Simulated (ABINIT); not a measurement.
Phonon calculation of LiCl (part 1 of 3)

System: LiCl (Fm-3m, 2 atoms in the cell).
Method: Kohn-Sham DFT of a periodic cell, PBE, PseudoDojo NC SR PBE v0.4.1 standard, no spin polarisation (ABINIT 10.8.3).

The structure derives from an entry of the Crystallography Open Database.

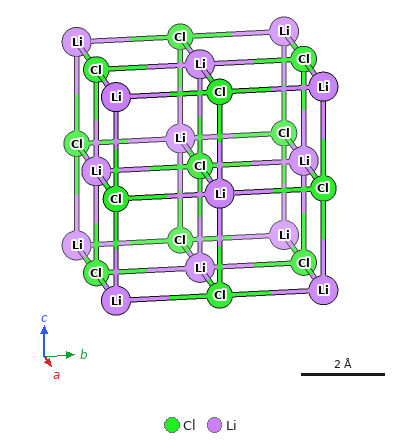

Figure 1. The input geometry (ball-and-stick view of the cell 4 times as large as that of the calculation, set on its symmetry axes, seen slightly off an axis). Near neighbours in the crystal (not all of them lie inside the picture): Cl has 6 Li at 2.56 Å; Li has 6 Cl at 2.56 Å.

### Input file
```
# Datasets
ndtset 3

# Pseudopotentials
pp_dirpath "./"
pseudos "Cl.upf, Li.upf"

# Structure
acell 6.8542870774 6.8542870774 6.8542870774
rprim
     0.0000000000     0.7071067812     0.7071067812
     0.7071067812     0.0000000000     0.7071067812
     0.7071067812     0.7071067812     0.0000000000
ntypat 2
znucl 17 3
natom 2
typat 1 2
xred
            1/2            1/2            1/2
            0.0            0.0            0.0

# Plane-wave basis
ecut 30.0

# k points
ngkpt 4 4 4
nshiftk 4
shiftk
     0.5000000000     0.5000000000     0.5000000000
     0.5000000000     0.0000000000     0.0000000000
     0.0000000000     0.5000000000     0.0000000000
     0.0000000000     0.0000000000     0.5000000000

# Exchange and correlation
ixc 11

# Bands and occupations
nband 5
occopt 1

# SCF cycle
nstep 80
diemac 6.0

# Output
prteig 0
prtebands 0
prtwf 0
prtden 0
prtpot 0

# Dataset 1: ground state
kptopt1 1
tolvrs1 1.0e-15
prtwf1 1

# Dataset 2: derivatives of the wave functions by k
iscf2 -3
rfelfd2 2
rfdir2 1 1 1
getwfk2 1
kptopt2 2
nqpt2 1
qpt2 0.0 0.0 0.0
tolwfr2 1.0e-18
prtwf2 1

# Dataset 3: response at q = 0 to electric field, atomic displacements
rfelfd3 3
rfphon3 1
rfatpol3 1 2
rfdir3 1 1 1
getwfk3 1
getddk3 2
kptopt3 2
nqpt3 1
qpt3 0.0 0.0 0.0
tolvrs3 1.0e-9
```

### File mrgddb.in
```
merged_DDB
LiCl
2
runo_DS1_DDB
runo_DS3_DDB
```

### File anaddb.abi
```
ddb_filepath "merged_DDB"
output_file "anaddb.abo"
outdata_prefix "ana"
asr 1
chneut 1
dipdip 1
dieflag 1
enunit 0
nfreq 1
frmin 0.0
frmax 0.0
eivec 1
nph1l 1
qph1l 0.0 0.0 0.0 1.0
nph2l 3
qph2l
  1.0 0.0 0.0 0.0
  0.0 1.0 0.0 0.0
  0.0 0.0 1.0 0.0
```

Launched with:
```bash
abinit run.abi > log 2>&1
mrgddb < mrgddb.in > mrgddb.log 2>&1
anaddb anaddb.abi > anaddb.log 2>&1
```

### Log
```
.Version 10.8.3 of ABINIT
 DATASET    1 : space group Fm -3 m (#225); Bravais cF (face-center cubic)
================================================================================
 Values of the parameters that define the memory need for DATASET  1.
     intxc =       0    ionmov =       0      iscf =       7    lmnmax =       6
     lnmax =       6     mgfft =      36  mpssoang =       3    mqgrid =    3001
     natom =       2  nloc_mem =       1    nspden =       1   nspinor =       1
    nsppol =       1      nsym =      48    n1xccc =    2501    ntypat =       2
    occopt =       1   xclevel =       2
       mpw =        1802          nfft =       46656          nkpt =          10
================================================================================
================================================================================

 DATASET    2 : space group Fm -3 m (#225); Bravais cF (face-center cubic)
================================================================================
 Values of the parameters that define the memory need for DATASET  2 (RF).
     intxc =       0      iscf =      -3    lmnmax =       6     lnmax =       6
     mgfft =      36  mpssoang =       3    mqgrid =    3001     natom =       2
  nloc_mem =       1    nspden =       1   nspinor =       1    nsppol =       1
      nsym =      48    n1xccc =    2501    ntypat =       2    occopt =       1
   xclevel =       2
      nfft =       46656          nkpt =         128
================================================================================
================================================================================

 DATASET    3 : space group Fm -3 m (#225); Bravais cF (face-center cubic)
================================================================================
 Values of the parameters that define the memory need for DATASET  3 (RF).
     intxc =       0      iscf =       7    lmnmax =       6     lnmax =       6
     mgfft =      36  mpssoang =       3    mqgrid =    3001     natom =       2
  nloc_mem =       1    nspden =       1   nspinor =       1    nsppol =       1
      nsym =      48    n1xccc =    2501    ntypat =       2    occopt =       1
   xclevel =       2
      nfft =       46656          nkpt =         128
================================================================================
================================================================================

--------------------------------------------------------------------------------
------------- Echo of variables that govern the present computation ------------
--------------------------------------------------------------------------------
 -outvars: echo values of preprocessed input variables --------
            acell      6.8542870774E+00  6.8542870774E+00  6.8542870774E+00 Bohr
              amu      3.54527000E+01  6.94100000E+00
           diemac      6.00000000E+00
             ecut      3.00000000E+01 Hartree
           getddk1          0
           getddk2          0
           getddk3          2
           getwfk1          0
           getwfk2          1
           getwfk3          1
             iscf1          7
             iscf2         -3
             iscf3          7
              ixc          11
           jdtset        1    2    3
                       outvar_i_n : Printing only first  50 k-points.
           kptopt1          1
           kptopt2          2
           kptopt3          2
         kptrlatt        4   -4    4     -4    4    4     -4   -4    4
          kptrlen      3.87737030E+01
            natom           2
            nband1          5
            nband2          5
            nband3          5
           ndtset           3
            ngfft          36      36      36
             nkpt1         10
             nkpt2        128
             nkpt3        128
             nqpt1          0
             nqpt2          1
             nqpt3          1
            nstep          80
             nsym          48
           ntypat           2
        optdriver1          0
        optdriver2          1
        optdriver3          1
           prtden           0
        prtebands           0
           prteig           0
            prtwf1          1
            prtwf2          1
            prtwf3          0
           rfelfd1          0
           rfelfd2          2
           rfelfd3          3
           rfphon1          0
           rfphon2          0
           rfphon3          1
            rprim      0.0000000000E+00  7.0710678120E-01  7.0710678120E-01
                       7.0710678120E-01  0.0000000000E+00  7.0710678120E-01
                       7.0710678120E-01  7.0710678120E-01  0.0000000000E+00
           shiftk      5.00000000E-01  5.00000000E-01  5.00000000E-01
          spgroup         225
           tolvrs1     1.00000000E-15
           tolvrs2     0.00000000E+00
           tolvrs3     1.00000000E-09
           tolwfr1     0.00000000E+00
           tolwfr2     1.00000000E-18
           tolwfr3     0.00000000E+00
            typat      1  2
                       outvars : Printing only first  50 k-points.
           xangst      2.5647699983E+00  2.5647699983E+00  2.5647699983E+00
                       0.0000000000E+00  0.0000000000E+00  0.0000000000E+00
            xcart      4.8467128727E+00  4.8467128727E+00  4.8467128727E+00
                       0.0000000000E+00  0.0000000000E+00  0.0000000000E+00
             xred      5.0000000000E-01  5.0000000000E-01  5.0000000000E-01
                       0.0000000000E+00  0.0000000000E+00  0.0000000000E+00
            znucl       17.00000    3.00000

================================================================================

 chkinp: Checking input parameters for consistency, jdtset=   1.

 chkinp: Checking input parameters for consistency, jdtset=   2.

 chkinp: Checking input parameters for consistency, jdtset=   3.

================================================================================
== DATASET  1 ==================================================================

--- !DatasetInfo
iteration_state: {dtset: 1, }
dimensions: {natom: 2, nkpt: 10, mband: 5, nsppol: 1, nspinor: 1, nspden: 1, mpw: 1802, }
cutoff_energies: {ecut:  30.0, pawecutdg:  -1.0, }
electrons: {nelect:   1.00000000E+01, charge:   0.00000000E+00, occopt:   1.00000000E+00, tsmear:   1.00000000E-02, }
meta: {optdriver: 0, ionmov: 0, optcell: 0, iscf: 7, paral_kgb: 0, }
...

 Exchange-correlation functional for the present dataset will be:
  GGA: Perdew-Burke-Ernzerhof functional - ixc=11
  J.P.Perdew, K.Burke, M.Ernzerhof, PRL 77, 3865 (1996)

 Real(R)+Recip(G) space primitive vectors, cartesian coordinates (Bohr,Bohr^-1):
 R(1)=  0.0000000  4.8467129  4.8467129  G(1)= -0.1031627  0.1031627  0.1031627
 R(2)=  4.8467129  0.0000000  4.8467129  G(2)=  0.1031627 -0.1031627  0.1031627
 R(3)=  4.8467129  4.8467129  0.0000000  G(3)=  0.1031627  0.1031627 -0.1031627
 Unit cell volume ucvol=  2.2770464E+02 bohr^3
 Angles (23,13,12)=  6.00000000E+01  6.00000000E+01  6.00000000E+01 degrees

 getcut: wavevector=  0.0000  0.0000  0.0000  ngfft=  36  36  36
         ecut(hartree)=     30.000   => boxcut(ratio)=   2.13017

--- Pseudopotential description ------------------------------------------------
- pspini: atom type   1  psp file is ./Cl.upf
  17.00000   7.00000  171031                  znucl, zion, pspdat
12 -101130 2 -1 1028                          pspcod,pspxc,lmax,lloc,mmax
     nproj     2     2     2

- pspini: atom type   2  psp file is ./Li.upf
   3.00000   3.00000  171031                  znucl, zion, pspdat
12 -101130 1 -1 1944                          pspcod,pspxc,lmax,lloc,mmax
     nproj     2     2     0

   1.18713658E+02                                ecore*ucvol(ha*bohr**3)
--------------------------------------------------------------------------------

================================================================================

--- !BeginCycle
iteration_state: {dtset: 1, }
solver: {iscf: 7, nstep: 80, nline: 4, wfoptalg: 0, }
tolerances: {tolvrs: 1.00E-15, }
...

     iter   Etot(hartree)      deltaE(h)  residm     vres2
 ETOT  1  -23.728106176478    -2.373E+01 1.738E-02 3.014E+01
 ETOT  2  -23.735573999373    -7.468E-03 3.795E-07 5.132E+00
 ETOT  3  -23.736427949799    -8.540E-04 3.173E-06 1.033E-01
 ETOT  4  -23.736435325541    -7.376E-06 1.756E-08 2.080E-03
 ETOT  5  -23.736435394006    -6.847E-08 4.203E-10 1.361E-05
 ETOT  6  -23.736435394564    -5.582E-10 4.921E-12 2.639E-07
 ETOT  7  -23.736435394577    -1.272E-11 3.614E-14 1.720E-09
 ETOT  8  -23.736435394576     3.126E-13 8.994E-16 4.346E-11
 ETOT  9  -23.736435394577    -5.649E-13 2.104E-17 1.472E-13
 ETOT 10  -23.736435394577     2.309E-13 1.083E-19 6.216E-16

 At SCF step   10       vres2   =  6.22E-16 < tolvrs=  1.00E-15 =>converged.

 Cartesian components of stress tensor (hartree/bohr^3)
  sigma(1 1)=  1.13797238E-05  sigma(3 2)=  0.00000000E+00
  sigma(2 2)=  1.13797238E-05  sigma(3 1)=  0.00000000E+00
  sigma(3 3)=  1.13797238E-05  sigma(2 1)=  0.00000000E+00

--- !ResultsGS
iteration_state: {dtset: 1, }
comment   : Summary of ground state results
lattice_vectors:
- [  0.0000000,   4.8467129,   4.8467129, ]
- [  4.8467129,   0.0000000,   4.8467129, ]
- [  4.8467129,   4.8467129,   0.0000000, ]
lattice_lengths: [   6.85429,    6.85429,    6.85429, ]
lattice_angles: [ 60.000,  60.000,  60.000, ] # degrees, (23, 13, 12)
lattice_volume:   2.2770464E+02
convergence: {deltae:  2.309E-13, res2:  6.216E-16, residm:  1.083E-19, diffor: null, }
etotal    :  -2.37364354E+01
entropy   :   0.00000000E+00
fermie    :   7.65057766E-03
cartesian_stress_tensor: # hartree/bohr^3
- [  1.13797238E-05,   0.00000000E+00,   0.00000000E+00, ]
- [  0.00000000E+00,   1.13797238E-05,   0.00000000E+00, ]
- [  0.00000000E+00,   0.00000000E+00,   1.13797238E-05, ]
pressure_GPa:  -3.3480E-01
xred      :
- [  5.0000E-01,   5.0000E-01,   5.0000E-01, Cl]
- [  0.0000E+00,   0.0000E+00,   0.0000E+00, Li]
cartesian_forces: # hartree/bohr
- [ -0.00000000E+00,  -0.00000000E+00,  -0.00000000E+00, ]
- [ -0.00000000E+00,  -0.00000000E+00,  -0.00000000E+00, ]
force_length_stats: {min:   0.00000000E+00, max:   0.00000000E+00, mean:   0.00000000E+00, }
...

 Integrated electronic density in atomic spheres:
 ------------------------------------------------
 Atom  Sphere_radius  Integrated_density
    1        2.00000          5.09165720
    2        2.00000          2.17174193
================================================================================

 ----iterations are completed or convergence reached----

 Mean square residual over all n,k,spin=   33.454E-21; max=  10.830E-20
 reduced coordinates (array xred) for    2 atoms
       0.500000000000      0.500000000000      0.500000000000
       0.000000000000      0.000000000000      0.000000000000
 rms dE/dt=  0.0000E+00; max dE/dt=  0.0000E+00; dE/dt below (all hartree)
    1       0.000000000000      0.000000000000      0.000000000000
    2       0.000000000000      0.000000000000      0.000000000000

 cartesian coordinates (angstrom) at end:
    1      2.56476999829423     2.56476999829423     2.56476999829423
    2      0.00000000000000     0.00000000000000     0.00000000000000

 cartesian forces (hartree/bohr) at end:
    1     -0.00000000000000    -0.00000000000000    -0.00000000000000
    2     -0.00000000000000    -0.00000000000000    -0.00000000000000
 frms,max,avg= 0.0000000E+00 0.0000000E+00   0.000E+00  0.000E+00  0.000E+00 h/b

 cartesian forces (eV/Angstrom) at end:
    1     -0.00000000000000    -0.00000000000000    -0.00000000000000
    2     -0.00000000000000    -0.00000000000000    -0.00000000000000
 frms,max,avg= 0.0000000E+00 0.0000000E+00   0.000E+00  0.000E+00  0.000E+00 e/A
 length scales=  6.854287077400  6.854287077400  6.854287077400 bohr
              =  3.627132515886  3.627132515886  3.627132515886 angstroms
 Fermi (or HOMO) energy (hartree) =   0.00765   Average Vxc (hartree)=  -0.32258
 Eigenvalues (hartree) for nkpt=  10  k points:
 kpt#   1, nband=  5, wtk=  0.09375, kpt= -0.1250 -0.2500  0.0000 (reduced coord)
  -1.58883   -0.47371   -0.03822   -0.00341   -0.00101
 prteigrs : prtvol=0 or 1, do not print more k-points.

--- !EnergyTerms
iteration_state     : {dtset: 1, }
comment             : Components of total free energy in Hartree
kinetic             :  1.08097557248134E+01
hartree             :  3.80286968604650E+00
xc                  : -6.21333222494082E+00
Ewald energy        : -1.60774317381422E+01
psp_core            :  5.21349322625732E-01
local_psp           : -1.41841389395221E+01
non_local_psp       : -2.39550722545726E+00
total_energy        : -2.37364353945768E+01
total_energy_eV     : -6.45901311624604E+02
band_energy         : -4.32723340978879E+00
...

 Cartesian components of stress tensor (hartree/bohr^3)
  sigma(1 1)=  1.13797238E-05  sigma(3 2)=  0.00000000E+00
  sigma(2 2)=  1.13797238E-05  sigma(3 1)=  0.00000000E+00
  sigma(3 3)=  1.13797238E-05  sigma(2 1)=  0.00000000E+00

-Cartesian components of stress tensor (GPa)         [Pressure= -3.3480E-01 GPa]
- sigma(1 1)=  3.34803034E-01  sigma(3 2)=  0.00000000E+00
- sigma(2 2)=  3.34803034E-01  sigma(3 1)=  0.00000000E+00
- sigma(3 3)=  3.34803034E-01  sigma(2 1)=  0.00000000E+00

================================================================================
== DATASET  2 ==================================================================

--- !DatasetInfo
iteration_state: {dtset: 2, }
dimensions: {natom: 2, nkpt: 128, mband: 5, nsppol: 1, nspinor: 1, nspden: 1, mpw: 1802, }
cutoff_energies: {ecut:  30.0, pawecutdg:  -1.0, }
electrons: {nelect:   1.00000000E+01, charge:   0.00000000E+00, occopt:   1.00000000E+00, tsmear:   1.00000000E-02, }
meta: {optdriver: 1, rfelfd: 2, }
...

 mkfilename : getwfk/=0, take file _WFK from output of DATASET   1.

 Exchange-correlation functional for the present dataset will be:
  GGA: Perdew-Burke-Ernzerhof functional - ixc=11
  J.P.Perdew, K.Burke, M.Ernzerhof, PRL 77, 3865 (1996)

 Real(R)+Recip(G) space primitive vectors, cartesian coordinates (Bohr,Bohr^-1):
 R(1)=  0.0000000  4.8467129  4.8467129  G(1)= -0.1031627  0.1031627  0.1031627
 R(2)=  4.8467129  0.0000000  4.8467129  G(2)=  0.1031627 -0.1031627  0.1031627
 R(3)=  4.8467129  4.8467129  0.0000000  G(3)=  0.1031627  0.1031627 -0.1031627
 Unit cell volume ucvol=  2.2770464E+02 bohr^3
 Angles (23,13,12)=  6.00000000E+01  6.00000000E+01  6.00000000E+01 degrees
 setup1 : take into account q-point for computing boxcut.

 getcut: wavevector=  0.0000  0.0000  0.0000  ngfft=  36  36  36
         ecut(hartree)=     30.000   => boxcut(ratio)=   2.13017
--------------------------------------------------------------------------------

 ==>  initialize data related to q vector <==

 The list of irreducible perturbations for this q vector is:
    1)    idir= 1    ipert=   3
    2)    idir= 2    ipert=   3
    3)    idir= 3    ipert=   3

================================================================================

--------------------------------------------------------------------------------
 Perturbation wavevector (in red.coord.)   0.000000  0.000000  0.000000
 Perturbation : derivative vs k along direction   1
 The set of symmetries contains only one element for this perturbation.
 symkpt : not enough symmetry to change the number of k points.

--------------------------------------------------------------------------------

--------------------------------------------------------------------------------

 Initialisation of the first-order wave-functions :
  ireadwf=   0

--- !BeginCycle
iteration_state: {dtset: 2, }
solver: {iscf: -3, nstep: 80, nline: 4, wfoptalg: 0, }
tolerances: {tolwfr: 1.00E-18, }
...
```

Run time: the PBE phonon run behind this took 1.9 min of wall time on one thread of Arm Neoverse V2. The host was shared with other jobs.
